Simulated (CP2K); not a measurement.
System: SnSb.

```cif
data_structure
_symmetry_space_group_name_H-M 'P 1'
_symmetry_Int_Tables_number 1
_cell_length_a 4.3068
_cell_length_b 4.3068
_cell_length_c 10.7212
_cell_angle_alpha 90.000
_cell_angle_beta 90.000
_cell_angle_gamma 120.000
_cell_volume 172.22
loop_
_atom_site_label
_atom_site_type_symbol
_atom_site_fract_x
_atom_site_fract_y
_atom_site_fract_z
_atom_site_occupancy
Sb1 Sb 0.33333 0.66667 0.16667 1
Sb2 Sb 0.00000 0.00000 0.50000 1
Sb3 Sb 0.66667 0.33333 0.83333 1
Sn1 Sn 0.00000 0.00000 0.00000 1
Sn2 Sn 0.66667 0.33333 0.33333 1
Sn3 Sn 0.33333 0.66667 0.66667 1
```

Space group R-3m; computed pressure about 4 GPa in this cell.

Computed with Kohn-Sham DFT of a periodic cell, PBE, GTH-PBE with SR-SZV basis (CP2K 2026.2).

> What will maps of the valence pseudo-density and electron localisation function show?

Sn–Sb (3.06 Å): ρ is about 0.22 e/Å³ halfway; the ELF is about 0.55 at the midpoint.

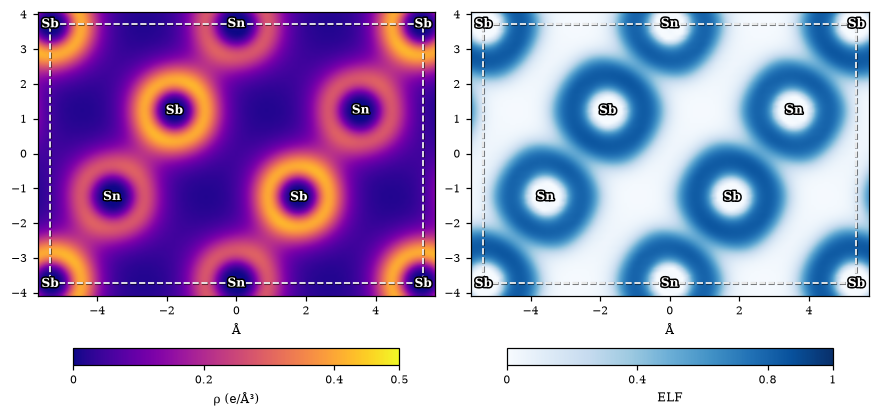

Computed valence pseudo-density and electron localisation function on the (110) plane of the conventional cell, in this order. 

Core electrons are replaced by pseudopotentials, and the valence fields are smoothed inside the atomic spheres.

Time and hardware: the PBE single point behind this (2 atoms in its input) took 11 s (wall time) on one thread of Arm Neoverse V2. Launch command: `OMP_NUM_THREADS=1 cp2k.psmp -i snsb_scf.inp -o snsb_scf.out`. The host was shared, so the time is rough.
